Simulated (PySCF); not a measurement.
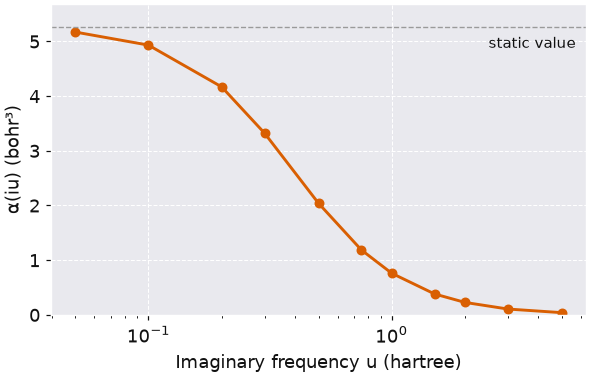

Dipole polarisability at imaginary frequency of neutral hydrogen (1s). Coupled response at the PBE level; PySCF, x2c-TZVPPall plus 1 diffuse shell for each l, spin-free X2C-1e, unrestricted single determinants, no spin-orbit coupling.

What follows from the curve?

The static dipole polarisability is 5.26 bohr³ (the recommended value is 4.51); α(iu) falls to half of it near u = 0.40 hartree. The Casimir–Polder integral gives C₆ = 8.25 hartree bohr⁶ for two such species.
